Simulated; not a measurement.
# Rb_Mg in MgSc₂S₄: formation energy and charge states

Rb on a Mg site (Rb_Mg) in MgSc₂S₄ (Fd3̄m), in a supercell of 56 atoms. The energies are LDA results of an electronic-structure code, at geometries from PBEsol. Formation energies are given with chemical potentials of the pure elements. For Mg that is the Mg-rich limit. Other conditions shift all charge states alike, by an amount that depends on the compounds of Rb too. The solid line is the lowest formation energy, dotted lines continue each charge state, and the slope is the charge.

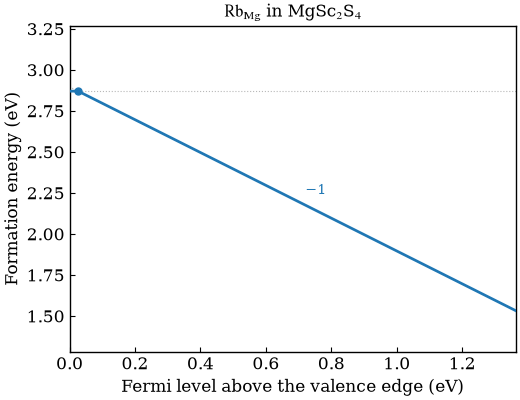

From the valence edge to the conduction edge the lowest charge state goes 0 → −1. The transition level is ε(0/−1) = 0.03 eV above the valence edge. ε(0/−1) lies so close to a band edge that a cell of 56 atoms can't tell it from a shallow level.

| charge state | formation energy at the valence edge (eV) | at the conduction edge (eV) |
| --- | --- | --- |
| 0 | 2.87 | 2.87 |
| −1 | 2.90 | 1.53 |

Charge states from 0 to −1 were run. The corrections for finite cell size reach 0.06 eV. LDA gives a gap of 1.36 eV, probably less than the measured one, and it can misplace deep levels by several tenths of an eV. Rb is taken from the pure element. If one of its compounds is more stable under these conditions, the defect costs more, by the same amount in every charge state. The host's structure is taken as given; whether MgSc₂S₄ has it at room conditions isn't tested.

Unless a measurement is named, the values are calculated.

Wall times in the study that this comes from, which may hold more runs than are used here, all on 4 threads of Intel Xeon 6975P-C (Granite Rapids), shared host:

| run | level | formula | atoms | charge | k-mesh | cutoff | wall time |
| --- | --- | --- | --- | --- | --- | --- | --- |
| SCF | LDA | RbMg7Sc16S32 | 56 | -1 | 1×1×1 | 420 eV | 20 s |
| SCF and fields at the nuclei | LDA, spin-polarised | RbMg7Sc16S32 | 56 | 0 | 1×1×1 | 420 eV | 55 s |
| SCF | LDA | MgSc2S4 | 56 | 0 | 1×1×1 | 420 eV | 11 s |
| SCF and bands | LDA | MgSc2S4 | 14 | 0 | 5×5×5 | 420 eV | 10 s |
| place-levels (post-processing) | LDA | RbMg7Sc16S32 | 56 | 0 | – | – | 0.13 s |

Each time is that of one step. Some steps read the files of earlier runs, which need not all be listed here.
